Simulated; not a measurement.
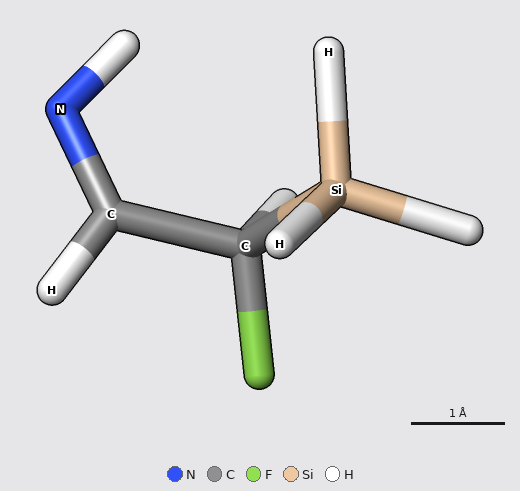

**Figure 1.** The input geometry (stick view, seen at an oblique angle).

**Molecular dynamics of C2H6FNSi (part 1 of 3)**

System: C2H6FNSi, SMILES N=CC(F)[SiH3].
Method: RKS revPBE-d3bj/def2-SVP.

The geometry comes from this level: PBE0-D4/def2-TZVP.

### Input
```yaml
crystal:
  periodic: [false, false, false]
  atoms:
    - {symbol: N, position_ang: [-1.868570, 0.456602, 1.026039]}
    - {symbol: C, position_ang: [-0.745502, -0.104363, 1.163165]}
    - {symbol: C, position_ang: [0.068292, -0.768558, 0.098959]}
    - {symbol: F, position_ang: [1.002195, -1.621492, 0.681521]}
    - {symbol: Si, position_ang: [1.001556, 0.525170, -0.957167]}
    - {symbol: H, position_ang: [-2.214628, 0.374507, 0.066843]}
    - {symbol: H, position_ang: [-0.266964, -0.085669, 2.147288]}
    - {symbol: H, position_ang: [-0.579373, -1.372792, -0.547509]}
    - {symbol: H, position_ang: [1.832535, 1.367042, -0.063068]}
    - {symbol: H, position_ang: [1.851724, -0.183189, -1.945119]}
    - {symbol: H, position_ang: [-0.015866, 1.355741, -1.650251]}
basis:
  gaussian: {orbitals: def2-SVP}
hamiltonian: {xc: {name: revPBE}, dispersion: d3bj}
md: {timestep: 2 fs, n_steps: 50, ensemble: nve, temperature: 500, initial_velocities: maxwell_boltzmann, seed: 288}
```

Run on 4 threads of Arm Neoverse V2, 23 GiB of memory available, shared host.

Run as:
```bash
dft run in.yaml --threads 4 --pin off --events-out ev --progress --plain --max-ram 10444MiB
```

### The program's output
```
Functional definition: revPBE
  name "revPBE"
  cite "Zhang & Yang, Phys. Rev. Lett. 80, 890 (1998) doi:10.1103/PhysRevLett.80.890"
  cite "Perdew, Burke & Ernzerhof, Phys. Rev. Lett. 77, 3865 (1996) doi:10.1103/PhysRevLett.77.3865"
  parameter kappa = 1.245
  parameter beta = 0.06672455060314922
  exchange = pbe_x(kappa = kappa, mu = beta*pi^2/3)
  correlation = pbe_c(beta = beta)
1180 factors; their error is unknown
mean field evaluation 1: about -14237.9787 eV, gradient 5.1e1 eV
mean field evaluation 2: about -14223.4923 eV, gradient 8.8e1 eV
mean field evaluation 4: about -14243.9570 eV, gradient 9.6e0 eV
mean field evaluation 8: about -14244.1753 eV, gradient 2.2e-1 eV
mean field evaluation 16: about -14244.0903 eV, gradient 3.5e-4 eV
mean field -14244.09029178 eV, -523.4606632317 hartree, gradient 1.2e-5 eV, S^2 0.000000; 0 other end points of the search recorded, 0 dependent functions left out
the calculation of the forces begins
reference -14244.09033292 eV, -523.4606647435 hartree; 24, 24 occupied and 80, 80 virtual orbitals, 1180 factors
md step     0: t =     0.00 fs  T =   500.0 K  F+E_penalty+E_count = -14244.66974187 eV  E_kin = 0.581670 eV  conserved = -14244.08807187 eV  (30 SCF iters)
these checks for a lower state are left out or cut short: starts, cluster_reference, orbital_swaps, neighbouring_geometries, increment
1180 factors; their error is unknown
mean field -14243.94786377 eV, -523.4554290988 hartree, gradient 2.7e-5 eV, S^2 0.000000; 0 other end points of the search recorded, 0 dependent functions left out
the calculation of the forces begins
reference -14243.94790454 eV, -523.4554305973 hartree; 24, 24 occupied and 80, 80 virtual orbitals, 1180 factors
md step     1: t =     2.00 fs  T =   416.3 K  F+E_penalty+E_count = -14244.52845874 eV  E_kin = 0.484253 eV  conserved = -14244.04420544 eV  (31 SCF iters, 5 dispersion substeps)
[... from here on the SCF iterations and repeated set-up lines of each step are left out, up to the last step ...]
md step     2: t =     4.00 fs  T =   297.1 K  F+E_penalty+E_count = -14244.40778422 eV  E_kin = 0.345608 eV  conserved = -14244.06217660 eV  (32 SCF iters, 5 dispersion substeps)
md step     3: t =     6.00 fs  T =   148.9 K  F+E_penalty+E_count = -14244.20719155 eV  E_kin = 0.173200 eV  conserved = -14244.03399141 eV  (31 SCF iters, 5 dispersion substeps)
md step     4: t =     8.00 fs  T =   189.8 K  F+E_penalty+E_count = -14244.27163986 eV  E_kin = 0.220782 eV  conserved = -14244.05085770 eV  (32 SCF iters, 5 dispersion substeps)
md step     5: t =    10.00 fs  T =   253.8 K  F+E_penalty+E_count = -14244.36246687 eV  E_kin = 0.295276 eV  conserved = -14244.06719111 eV  (32 SCF iters, 5 dispersion substeps)
md step     6: t =    12.00 fs  T =   297.6 K  F+E_penalty+E_count = -14244.38759718 eV  E_kin = 0.346211 eV  conserved = -14244.04138576 eV  (32 SCF iters, 5 dispersion substeps)
md step     7: t =    14.00 fs  T =   379.7 K  F+E_penalty+E_count = -14244.51201196 eV  E_kin = 0.441672 eV  conserved = -14244.07034036 eV  (31 SCF iters, 5 dispersion substeps)
md step     8: t =    16.00 fs  T =   289.9 K  F+E_penalty+E_count = -14244.37921829 eV  E_kin = 0.337213 eV  conserved = -14244.04200531 eV  (31 SCF iters, 5 dispersion substeps)
md step     9: t =    18.00 fs  T =   247.0 K  F+E_penalty+E_count = -14244.34180960 eV  E_kin = 0.287392 eV  conserved = -14244.05441755 eV  (32 SCF iters, 5 dispersion substeps)
md step    10: t =    20.00 fs  T =   174.7 K  F+E_penalty+E_count = -14244.24229612 eV  E_kin = 0.203222 eV  conserved = -14244.03907442 eV  (32 SCF iters, 5 dispersion substeps)
md step    11: t =    22.00 fs  T =   212.3 K  F+E_penalty+E_count = -14244.31399268 eV  E_kin = 0.246956 eV  conserved = -14244.06703712 eV  (31 SCF iters, 5 dispersion substeps)
md step    12: t =    24.00 fs  T =   262.2 K  F+E_penalty+E_count = -14244.36497845 eV  E_kin = 0.305054 eV  conserved = -14244.05992483 eV  (31 SCF iters, 5 dispersion substeps)
md step    13: t =    26.00 fs  T =   267.1 K  F+E_penalty+E_count = -14244.35805769 eV  E_kin = 0.310692 eV  conserved = -14244.04736552 eV  (31 SCF iters, 5 dispersion substeps)
md step    14: t =    28.00 fs  T =   336.0 K  F+E_penalty+E_count = -14244.46084278 eV  E_kin = 0.390847 eV  conserved = -14244.06999590 eV  (32 SCF iters, 5 dispersion substeps)
md step    15: t =    30.00 fs  T =   331.4 K  F+E_penalty+E_count = -14244.42693971 eV  E_kin = 0.385499 eV  conserved = -14244.04144079 eV  (32 SCF iters, 5 dispersion substeps)
md step    16: t =    32.00 fs  T =   327.4 K  F+E_penalty+E_count = -14244.45893423 eV  E_kin = 0.380827 eV  conserved = -14244.07810709 eV  (31 SCF iters, 5 dispersion substeps)
md step    17: t =    34.00 fs  T =   228.4 K  F+E_penalty+E_count = -14244.30992553 eV  E_kin = 0.265656 eV  conserved = -14244.04426923 eV  (31 SCF iters, 5 dispersion substeps)
md step    18: t =    36.00 fs  T =   244.6 K  F+E_penalty+E_count = -14244.33653659 eV  E_kin = 0.284602 eV  conserved = -14244.05193436 eV  (32 SCF iters, 5 dispersion substeps)
md step    19: t =    38.00 fs  T =   315.8 K  F+E_penalty+E_count = -14244.44312060 eV  E_kin = 0.367397 eV  conserved = -14244.07572363 eV  (30 SCF iters, 5 dispersion substeps)
md step    20: t =    40.00 fs  T =   313.9 K  F+E_penalty+E_count = -14244.40438276 eV  E_kin = 0.365159 eV  conserved = -14244.03922396 eV  (31 SCF iters, 5 dispersion substeps)
md step    21: t =    42.00 fs  T =   333.8 K  F+E_penalty+E_count = -14244.46176109 eV  E_kin = 0.388335 eV  conserved = -14244.07342574 eV  (32 SCF iters, 5 dispersion substeps)
md step    22: t =    44.00 fs  T =   223.9 K  F+E_penalty+E_count = -14244.30219399 eV  E_kin = 0.260433 eV  conserved = -14244.04176122 eV  (31 SCF iters, 5 dispersion substeps)
md step    23: t =    46.00 fs  T =   205.2 K  F+E_penalty+E_count = -14244.29563192 eV  E_kin = 0.238745 eV  conserved = -14244.05688712 eV  (32 SCF iters, 5 dispersion substeps)
md step    24: t =    48.00 fs  T =   167.1 K  F+E_penalty+E_count = -14244.25323856 eV  E_kin = 0.194439 eV  conserved = -14244.05879921 eV  (31 SCF iters, 5 dispersion substeps)
md step    25: t =    50.00 fs  T =   190.9 K  F+E_penalty+E_count = -14244.26862344 eV  E_kin = 0.222080 eV  conserved = -14244.04654361 eV  (31 SCF iters, 5 dispersion substeps)
md step    26: t =    52.00 fs  T =   291.0 K  F+E_penalty+E_count = -14244.40297644 eV  E_kin = 0.338554 eV  conserved = -14244.06442243 eV  (31 SCF iters, 5 dispersion substeps)
md step    27: t =    54.00 fs  T =   262.7 K  F+E_penalty+E_count = -14244.34738167 eV  E_kin = 0.305558 eV  conserved = -14244.04182415 eV  (31 SCF iters, 5 dispersion substeps)
md step    28: t =    56.00 fs  T =   298.3 K  F+E_penalty+E_count = -14244.40689600 eV  E_kin = 0.347055 eV  conserved = -14244.05984060 eV  (32 SCF iters, 5 dispersion substeps)
md step    29: t =    58.00 fs  T =   281.2 K  F+E_penalty+E_count = -14244.36778012 eV  E_kin = 0.327138 eV  conserved = -14244.04064198 eV  (32 SCF iters, 5 dispersion substeps)
md step    30: t =    60.00 fs  T =   315.2 K  F+E_penalty+E_count = -14244.43697591 eV  E_kin = 0.366710 eV  conserved = -14244.07026637 eV  (31 SCF iters, 5 dispersion substeps)
md step    31: t =    62.00 fs  T =   308.3 K  F+E_penalty+E_count = -14244.41304883 eV  E_kin = 0.358641 eV  conserved = -14244.05440756 eV  (30 SCF iters, 5 dispersion substeps)
md step    32: t =    64.00 fs  T =   283.0 K  F+E_penalty+E_count = -14244.37779670 eV  E_kin = 0.329241 eV  conserved = -14244.04855605 eV  (31 SCF iters, 5 dispersion substeps)
md step    33: t =    66.00 fs  T =   320.5 K  F+E_penalty+E_count = -14244.43825582 eV  E_kin = 0.372802 eV  conserved = -14244.06545372 eV  (32 SCF iters, 5 dispersion substeps)
md step    34: t =    68.00 fs  T =   304.3 K  F+E_penalty+E_count = -14244.39558353 eV  E_kin = 0.353996 eV  conserved = -14244.04158706 eV  (32 SCF iters, 5 dispersion substeps)
md step    35: t =    70.00 fs  T =   297.3 K  F+E_penalty+E_count = -14244.42033808 eV  E_kin = 0.345865 eV  conserved = -14244.07447331 eV  (31 SCF iters, 5 dispersion substeps)
md step    36: t =    72.00 fs  T =   216.6 K  F+E_penalty+E_count = -14244.29516346 eV  E_kin = 0.252004 eV  conserved = -14244.04315969 eV  (31 SCF iters, 5 dispersion substeps)
md step    37: t =    74.00 fs  T =   240.5 K  F+E_penalty+E_count = -14244.33924225 eV  E_kin = 0.279768 eV  conserved = -14244.05947409 eV  (31 SCF iters, 5 dispersion substeps)
md step    38: t =    76.00 fs  T =   242.9 K  F+E_penalty+E_count = -14244.35144890 eV  E_kin = 0.282601 eV  conserved = -14244.06884790 eV  (32 SCF iters, 5 dispersion substeps)
md step    39: t =    78.00 fs  T =   244.9 K  F+E_penalty+E_count = -14244.33011157 eV  E_kin = 0.284890 eV  conserved = -14244.04522140 eV  (30 SCF iters, 5 dispersion substeps)
md step    40: t =    80.00 fs  T =   291.3 K  F+E_penalty+E_count = -14244.40351214 eV  E_kin = 0.338896 eV  conserved = -14244.06461623 eV  (31 SCF iters, 5 dispersion substeps)
md step    41: t =    82.00 fs  T =   218.7 K  F+E_penalty+E_count = -14244.29094297 eV  E_kin = 0.254449 eV  conserved = -14244.03649347 eV  (31 SCF iters, 5 dispersion substeps)
md step    42: t =    84.00 fs  T =   250.8 K  F+E_penalty+E_count = -14244.35479336 eV  E_kin = 0.291800 eV  conserved = -14244.06299372 eV  (31 SCF iters, 5 dispersion substeps)
md step    43: t =    86.00 fs  T =   186.4 K  F+E_penalty+E_count = -14244.26466637 eV  E_kin = 0.216866 eV  conserved = -14244.04780078 eV  (31 SCF iters, 5 dispersion substeps)
md step    44: t =    88.00 fs  T =   214.1 K  F+E_penalty+E_count = -14244.29910719 eV  E_kin = 0.249110 eV  conserved = -14244.04999710 eV  (32 SCF iters, 5 dispersion substeps)
md step    45: t =    90.00 fs  T =   312.4 K  F+E_penalty+E_count = -14244.42900298 eV  E_kin = 0.363393 eV  conserved = -14244.06560951 eV  (31 SCF iters, 5 dispersion substeps)
md step    46: t =    92.00 fs  T =   286.3 K  F+E_penalty+E_count = -14244.36932165 eV  E_kin = 0.333072 eV  conserved = -14244.03624953 eV  (31 SCF iters, 5 dispersion substeps)
md step    47: t =    94.00 fs  T =   372.6 K  F+E_penalty+E_count = -14244.49554697 eV  E_kin = 0.433505 eV  conserved = -14244.06204218 eV  (32 SCF iters, 5 dispersion substeps)
md step    48: t =    96.00 fs  T =   368.6 K  F+E_penalty+E_count = -14244.48056160 eV  E_kin = 0.428777 eV  conserved = -14244.05178431 eV  (32 SCF iters, 5 dispersion substeps)
md step    49: t =    98.00 fs  T =   358.7 K  F+E_penalty+E_count = -14244.47803507 eV  E_kin = 0.417260 eV  conserved = -14244.06077507 eV  (32 SCF iters, 5 dispersion substeps)
these checks for a lower state are left out or cut short: starts, cluster_reference, orbital_swaps, neighbouring_geometries, increment
1180 factors; their error is unknown
mean field -14243.88703609 eV, -523.4531937230 hartree, gradient 2.1e-5 eV, S^2 0.000000; 0 other end points of the search recorded, 0 dependent functions left out
the calculation of the forces begins
reference -14243.88707924 eV, -523.4531953085 hartree; 24, 24 occupied and 80, 80 virtual orbitals, 1180 factors
1180 factors; their error is unknown
mean field evaluation 416: about -14224.7966 eV, gradient 8.5e1 eV
mean field -14243.88703609 eV, -523.4531937230 hartree, gradient 2.7e-5 eV, S^2 0.000000; 1 other end points of the search recorded, 0 dependent functions left out
the calculation of the forces begins
reference -14243.88707924 eV, -523.4531953085 hartree; 24, 24 occupied and 80, 80 virtual orbitals, 1180 factors
md step    50: t =   100.00 fs  T =   324.9 K  F+E_penalty+E_count = -14244.43819725 eV  E_kin = 0.377963 eV  conserved = -14244.06023401 eV  (30 SCF iters, 5 dispersion substeps)
```

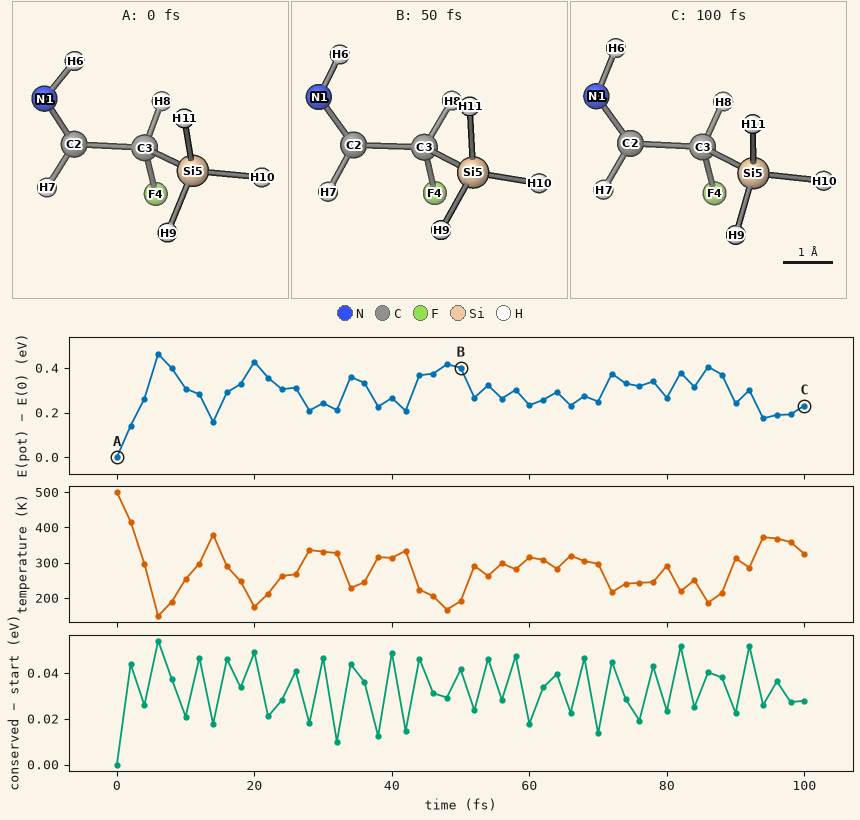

**Figure 2.** Frames of the molecular dynamics (ball-and-stick, seen at a tilt) above the curves, on which the letters mark them. The trajectory kept here has 51 frames over 100 fs. The temperature starts at 500 K, ranges from 149 to 500 K and averages 280 K over the second half. The potential energy ends 0.232 eV above its first value. The conserved quantity stays within 0.054 eV. After an unweighted best fit of the last frame on the first, the root-mean-square displacement is 0.21 Å, and H6 has moved furthest (0.50 Å).

```
Total energy: -14244.43824040 eV, -523.4734501077 hartree
Atom 0 at    -1.975220     0.381527     1.134944 Å, force    -1.979910     0.372892    -0.508739 eV/Å
Atom 1 at    -0.777532    -0.033316     1.159872 Å, force     0.287938    -0.718459    -0.399553 eV/Å
Atom 2 at     0.053439    -0.730643     0.076783 Å, force    -0.243764    -0.137514     0.245684 eV/Å
Atom 3 at     0.997172    -1.596405     0.648181 Å, force     0.372057    -0.078889     0.491956 eV/Å
Atom 4 at     1.073471     0.503188    -0.973043 Å, force     0.695358    -0.714220    -1.262637 eV/Å
Atom 5 at    -2.621834     0.210916     0.286509 Å, force     1.607215    -0.001641     0.797889 eV/Å
Atom 6 at    -0.242644     0.133702     2.128504 Å, force     0.276755    -0.025434    -0.283901 eV/Å
Atom 7 at    -0.537360    -1.390683    -0.604944 Å, force    -0.369631     0.468722     0.045000 eV/Å
Atom 8 at     1.987027     1.390399    -0.237064 Å, force     0.252425     0.183758     0.587306 eV/Å
Atom 9 at     1.952726    -0.384747    -1.914605 Å, force    -0.542089     0.515338     0.502538 eV/Å
Atom 10 at     0.201111     1.380580    -1.789347 Å, force    -0.356354     0.135447    -0.215543 eV/Å
Dipole moment:    -0.057223    -0.011372    -0.322369 e Å
```

### Trajectory as extended XYZ (Å, eV, eV/Å), 41 of the 51 frames kept, from step=0 to step=50
```
11
Properties=species:S:1:pos:R:3:forces:R:3 step=0 time_fs=0.0 energy=-14244.66974 temperature=500.0
N    -1.8686    0.4566    1.0260   -1.1381   0.7656   0.5493
C    -0.7455   -0.1044    1.1632    0.4741  -0.3301  -0.1731
C     0.0683   -0.7686    0.0990    0.1889  -0.0204   0.1149
F     1.0022   -1.6215    0.6815    0.5249  -0.3577   0.2030
Si    1.0016    0.5252   -0.9572    0.0096   0.0297  -0.0468
H    -2.2146    0.3745    0.0668   -0.1804  -0.0629  -0.6104
H    -0.2670   -0.0857    2.1473    0.3476  -0.0063   0.5677
H    -0.5794   -1.3728   -0.5475   -0.4029  -0.2592  -0.4076
H     1.8325    1.3670   -0.0631    0.1881   0.1792   0.1932
H     1.8517   -0.1832   -1.9451    0.1983  -0.1459  -0.2189
H    -0.0159    1.3557   -1.6503   -0.2101   0.2079  -0.1713
11
Properties=species:S:1:pos:R:3:forces:R:3 step=1 time_fs=2.0 energy=-14244.52846 temperature=416.3
N    -1.8838    0.4600    1.0254    1.3086  -0.0250   2.4525
C    -0.7336   -0.1095    1.1627   -0.4114   0.6510   0.7771
C     0.0809   -0.7797    0.1059   -0.5708   0.7711  -0.1697
F     0.9906   -1.6177    0.6810    1.0965  -0.9145   0.4714
Si    1.0065    0.5288   -0.9664   -0.4660   0.8405   0.8208
H    -2.1678    0.3246    0.0942   -0.9859  -0.1655  -2.4940
H    -0.2124   -0.1005    2.1556   -0.2251   0.1226  -0.1164
H    -0.6323   -1.3575   -0.4797   -0.3486  -0.5597  -0.8064
H     1.8140    1.3671    0.0410   -0.2295  -0.2692  -0.5326
H     1.8431   -0.1801   -1.9247    0.5713  -0.3175  -0.5514
H    -0.0373    1.3773   -1.6793    0.2608  -0.1338   0.1487
```

The run behind this (11 atoms in its input) took 49 s of wall time on 4 threads of Arm Neoverse V2. The machine was shared with other jobs. The program was a development build.
